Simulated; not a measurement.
# C₂H₃N: a spread of methods and bases, part 2 of 2

Gaussian basis; the settings change from run to run. Earlier steps stand in the parts before.

**7. BLYP/6-31++G****

This run has charge -1, multiplicity 2, a point charge of 2.00 e beside it, D4 dispersion.

The input, in.yaml:

```yaml
crystal:
  periodic: [false, false, false]
  atoms:
    - {symbol: C, position_ang: [-0.549326, -0.540537, -0.302208]}
    - {symbol: N, position_ang: [0.387364, -1.059539, 0.333681]}
    - {symbol: C, position_ang: [0.374269, 0.459184, 0.174806]}
    - {symbol: H, position_ang: [-1.444628, -0.840926, -0.830995]}
    - {symbol: H, position_ang: [1.122891, 0.881685, -0.489088]}
    - {symbol: H, position_ang: [0.151528, 1.036233, 1.067605]}
basis:
  gaussian: {orbitals: "6-31++G**", point_charges: [{charge: 2.00, position_ang: [4.514, -0.379, -0.635]}]}
total_charge: -1
magnetization: {spin_polarized: true, initial_magnetization: 1}
hamiltonian: {xc: {name: BLYP}, dispersion: d4}
output: {forces: true}
```

The run is started by

```
$ dft run in.yaml --threads 2 --pin off --events-out ev --progress --plain --max-ram 4352MiB
```

The log of the run:

```text
Functional definition: BLYP
  name "BLYP"
  cite "Becke, Phys. Rev. A 38, 3098 (1988) doi:10.1103/PhysRevA.38.3098"
  cite "Lee, Yang & Parr, Phys. Rev. B 37, 785 (1988) doi:10.1103/PhysRevB.37.785"
  parameter beta = 0.0042
  parameter a = 0.04918
  parameter b = 0.132
  parameter c = 0.2533
  parameter d = 0.349
  exchange = b88_x(beta = beta)
  correlation = lyp_c(a = a, b = b, c = c, d = d)
766 factors; their error is unknown
mean field evaluation 1: about -3617.2703 eV, gradient 2.0e1 eV
mean field evaluation 2: about -3614.1970 eV, gradient 3.2e1 eV
mean field evaluation 4: about -3619.3807 eV, gradient 5.6e0 eV
mean field evaluation 8: about -3619.4480 eV, gradient 2.6e-1 eV
mean field evaluation 16: about -3619.4483 eV, gradient 6.4e-5 eV
a density is far from that of the atoms, so the factors are made again for it
732 factors; integrals over basis functions are off by at most 8.8e-4 eV
mean field -3619.44822740 eV, -133.0122690070 hartree, gradient 1.6e-5 eV, S^2 0.750093; 0 other end points of the search recorded, 0 dependent functions left out
the calculation of the forces begins
reference -3619.44859523 eV, -133.0122825243 hartree; 12, 11 occupied and 63, 64 virtual orbitals, 732 factors
Total energy: -3619.67236652 eV, -133.0205059675 hartree
Atom 0 at    -0.549326    -0.540537    -0.302208 Å, force    -1.270606     0.694578    -1.515513 eV/Å
Atom 1 at     0.387364    -1.059539     0.333681 Å, force     1.441096    -1.238273     1.746770 eV/Å
Atom 2 at     0.374269     0.459184     0.174806 Å, force     1.487688     0.833552    -1.909409 eV/Å
Atom 3 at    -1.444628    -0.840926    -0.830995 Å, force    -0.353738    -0.035926    -0.039997 eV/Å
Atom 4 at     1.122891     0.881685    -0.489088 Å, force     2.110717    -1.578865     1.292142 eV/Å
Atom 5 at     0.151528     1.036233     1.067605 Å, force     0.025560     0.086764     0.373074 eV/Å
Dipole moment:    -3.135032    -0.615070     0.677184 e Å
```

It took 2.9 s on 2 threads of Arm Neoverse V1, shared host.

Largest force 2.936 eV/Å, ⟨S²⟩ 0.750.

**8. B97/aug-cc-pVDZ**

This run has a point charge of -1.00 e beside it, the search for lower states set to light.

in.yaml, as its differences from that of step 7:

```diff
@@ -10,6 +10,5 @@
 basis:
-  gaussian: {orbitals: "6-31++G**", point_charges: [{charge: 2.00, position_ang: [4.514, -0.379, -0.635]}]}
-total_charge: -1
-magnetization: {spin_polarized: true, initial_magnetization: 1}
-hamiltonian: {xc: {name: BLYP}, dispersion: d4}
+  gaussian: {orbitals: aug-cc-pVDZ, point_charges: [{charge: -1.00, position_ang: [5.669, 0.394, -0.081]}]}
+hamiltonian: {xc: {name: B97}}
+scf: {lower_state_search: light}
 output: {forces: true}
```

Launched as before.

The log of the run:

```text
Functional definition: B97
  name "B97"
  cite "Becke, J. Chem. Phys. 107, 8554 (1997) doi:10.1063/1.475007"
  parameter cx = 0.1943
  parameter cx0 = 0.8094
  parameter cx1 = 0.5073
  parameter cx2 = 0.7481
  parameter css0 = 0.1737
  parameter css1 = 2.3487
  parameter css2 = -2.4868
  parameter cos0 = 0.9454
  parameter cos1 = 0.7471
  parameter cos2 = -4.5961
  exchange = spin_sum(e_x_unif_s*poly(b97_u_x, cx0, cx1, cx2)) + cx*exact_x
  correlation = spin_sum(e_c_pw_same_spin*poly(b97_u_same, css0, css1, css2))
      + integral(e_c_pw_opposite_spin*poly(b97_u_opposite, cos0, cos1, cos2))
959 factors; integrals over basis functions are off by at most 4.8e-4 eV
mean field evaluation 1: about -3604.4936 eV, gradient 4.5e1 eV
mean field evaluation 2: about -3601.2254 eV, gradient 5.8e1 eV
mean field evaluation 4: about -3609.5402 eV, gradient 4.1e0 eV
mean field evaluation 8: about -3609.5758 eV, gradient 4.0e-2 eV
mean field -3609.57577282 eV, -132.6494629927 hartree, gradient 5.0e-6 eV, S^2 0.000000; 0 other end points of the search recorded, 0 dependent functions left out
the calculation of the forces begins
reference -3609.57581809 eV, -132.6494646564 hartree; 11, 11 occupied and 85, 85 virtual orbitals, 959 factors
Total energy: -3609.57581809 eV, -132.6494646564 hartree
Atom 0 at    -0.549326    -0.540537    -0.302208 Å, force    -1.031400     0.074586    -0.626384 eV/Å
Atom 1 at     0.387364    -1.059539     0.333681 Å, force     0.701254    -1.041402     0.632244 eV/Å
Atom 2 at     0.374269     0.459184     0.174806 Å, force     0.345374     0.817538    -0.009111 eV/Å
Atom 3 at    -1.444628    -0.840926    -0.830995 Å, force    -0.243146    -0.125797    -0.161039 eV/Å
Atom 4 at     1.122891     0.881685    -0.489088 Å, force     0.264831     0.083805    -0.090184 eV/Å
Atom 5 at     0.151528     1.036233     1.067605 Å, force    -0.030360     0.153101     0.274196 eV/Å
Dipole moment:    -0.167695     0.291254    -0.205806 e Å
```

Wall time 2.8 s (2 threads of Arm Neoverse V1, shared host).

Largest force 1.406 eV/Å, dipole 1.89 D.

**9. PBEsol/def2-TZVPD**

Set apart from the defaults: atoms shaken by 0.08 Å, D3(BJ) dispersion, the search for lower states set to full.

The input, in.yaml:

```yaml
crystal:
  periodic: [false, false, false]
  atoms:
    - {symbol: C, position_ang: [-0.545347, -0.492626, -0.390831]}
    - {symbol: N, position_ang: [0.509831, -1.093490, 0.434945]}
    - {symbol: C, position_ang: [0.415552, 0.489517, 0.168341]}
    - {symbol: H, position_ang: [-1.264618, -0.808631, -0.840435]}
    - {symbol: H, position_ang: [1.084488, 1.035244, -0.500570]}
    - {symbol: H, position_ang: [0.110617, 1.021716, 1.265347]}
basis:
  gaussian: {orbitals: def2-TZVPD}
hamiltonian: {xc: {name: PBEsol}, dispersion: d3bj}
scf: {lower_state_search: full}
```

Same command.

The log of the run:

```text
Functional definition: PBEsol
  name "PBEsol"
  cite "Perdew et al., Phys. Rev. Lett. 100, 136406 (2008) doi:10.1103/PhysRevLett.100.136406"
  cite "Perdew, Burke & Ernzerhof, Phys. Rev. Lett. 77, 3865 (1996) doi:10.1103/PhysRevLett.77.3865"
  parent pbesol
  exchange = pbesol_x
  correlation = pbesol_c
680 factors; their error is unknown
mean field evaluation 1: about -3585.3427 eV, gradient 4.5e1 eV
mean field evaluation 2: about -3580.6927 eV, gradient 6.0e1 eV
mean field evaluation 4: about -3589.7900 eV, gradient 1.5e1 eV
mean field evaluation 8: about -3590.2504 eV, gradient 5.2e-1 eV
mean field evaluation 16: about -3585.3014 eV, gradient 4.5e1 eV
mean field -3590.25079412 eV, -131.9392831244 hartree, gradient 3.7e-5 eV, S^2 0.000000; 0 other end points of the search recorded, 0 dependent functions left out
reference -3590.25083292 eV, -131.9392845506 hartree; 11, 11 occupied and 127, 127 virtual orbitals, 680 factors
Total energy: -3590.27516041 eV, -131.9401785691 hartree
```

Wall time 1.1 s (2 threads of Arm Neoverse V1, shared host).

**10. RPBE/def2-TZVPP**

Set apart from the defaults: the search for lower states set to full.

The input, in.yaml:

```yaml
crystal:
  periodic: [false, false, false]
  atoms:
    - {symbol: C, position_ang: [-0.549326, -0.540537, -0.302208]}
    - {symbol: N, position_ang: [0.387364, -1.059539, 0.333681]}
    - {symbol: C, position_ang: [0.374269, 0.459184, 0.174806]}
    - {symbol: H, position_ang: [-1.444628, -0.840926, -0.830995]}
    - {symbol: H, position_ang: [1.122891, 0.881685, -0.489088]}
    - {symbol: H, position_ang: [0.151528, 1.036233, 1.067605]}
basis:
  gaussian: {orbitals: def2-TZVPP}
hamiltonian: {xc: {name: RPBE}}
scf: {lower_state_search: full}
output: {forces: true}
```

Launched as before.

The log of the run:

```text
Functional definition: RPBE
  name "RPBE"
  cite "Hammer, Hansen & Nørskov, Phys. Rev. B 59, 7413 (1999) doi:10.1103/PhysRevB.59.7413"
  cite "Perdew, Burke & Ernzerhof, Phys. Rev. Lett. 77, 3865 (1996) doi:10.1103/PhysRevLett.77.3865"
  parameter kappa = 0.804
  parameter beta = 0.06672455060314922
  exchange = rpbe_x(kappa = kappa, mu = beta*pi^2/3)
  correlation = pbe_c(beta = beta)
692 factors; their error is unknown
mean field evaluation 1: about -3605.7698 eV, gradient 5.2e1 eV
mean field evaluation 2: about -3595.5919 eV, gradient 8.2e1 eV
mean field evaluation 4: about -3612.0698 eV, gradient 8.5e0 eV
mean field evaluation 8: about -3612.1952 eV, gradient 5.5e-1 eV
mean field evaluation 16: about -3612.1956 eV, gradient 3.2e-6 eV
mean field -3612.19555985 eV, -132.7457383903 hartree, gradient 4.6e-6 eV, S^2 0.000000; 0 other end points of the search recorded, 0 dependent functions left out
the calculation of the forces begins
reference -3612.19559126 eV, -132.7457395447 hartree; 11, 11 occupied and 124, 124 virtual orbitals, 692 factors
Total energy: -3612.19559126 eV, -132.7457395447 hartree
Atom 0 at    -0.549326    -0.540537    -0.302208 Å, force    -1.062791     0.295831    -0.692812 eV/Å
Atom 1 at     0.387364    -1.059539     0.333681 Å, force     0.986954    -1.215155     0.736752 eV/Å
Atom 2 at     0.374269     0.459184     0.174806 Å, force     0.155559     0.720110     0.025415 eV/Å
Atom 3 at    -1.444628    -0.840926    -0.830995 Å, force    -0.229630    -0.083467    -0.134985 eV/Å
Atom 4 at     1.122891     0.881685    -0.489088 Å, force     0.188500     0.123322    -0.149582 eV/Å
Atom 5 at     0.151528     1.036233     1.067605 Å, force    -0.038591     0.159359     0.215211 eV/Å
Dipole moment:    -0.282262     0.239205    -0.199840 e Å
```

Wall time 1.2 s (2 threads of Arm Neoverse V1, shared host).

Largest force 1.730 eV/Å, dipole 2.02 D.

**11. All runs side by side**

```csv
level,charge,multiplicity,geometry,functions,energy (eV),time
B3LYP5/def2-TZVPP,1,2,relaxed,135,-3599.160,5.5 s
revPBE0/6-31G*,0,3,relaxed,51,-3604.134,13 s
wPBEh/def2-mTZVP,0,1,relaxed,66,-3607.435,1.4 s
PBE0-DH/def2-SVP,0,1,relaxed,57,-3603.054,1.7 s
revPBE/ANO-RCC-VTZP,0,1,relaxed,132,-3613.025,2.5 s
BLYP/6-31++G**,-1,2,"relaxed, point charge",75,-3619.672,2.9 s
B97/aug-cc-pVDZ,0,1,"relaxed, point charge",96,-3609.576,2.8 s
PBEsol/def2-TZVPD,0,1,shaken,138,-3590.275,1.1 s
RPBE/def2-TZVPP,0,1,relaxed,135,-3612.196,1.2 s
```

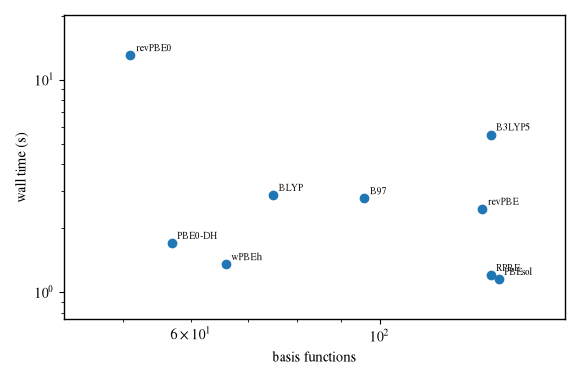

Wall time against the number of basis functions (shared host).

**12. Results**

This closing draws on all 2 parts.

| quantity | value |
| --- | --- |
| runs | 9 |
| quickest | PBEsol/def2-TZVPD, 1.1 s |
| slowest | revPBE0/6-31G*, 13 s |
| spread of total energies, same state and geometry | 10.0 eV |
| dipole, same state and geometry | 2.02 to 2.18 D |

**Reading.** revPBE0/6-31G* took 11 times as long as PBEsol/def2-TZVPD. The jobs differ in tasks and options as well as level. The totals spread over 10 eV; they can't be compared across methods or bases. At the PBE0-D4/def2-TZVP geometry and in the same state, runs without warnings or point charges leave forces up to 1.73 eV/Å (RPBE/def2-TZVPP). At that geometry and state the dipole changes by 8 % between the lowest and highest value.
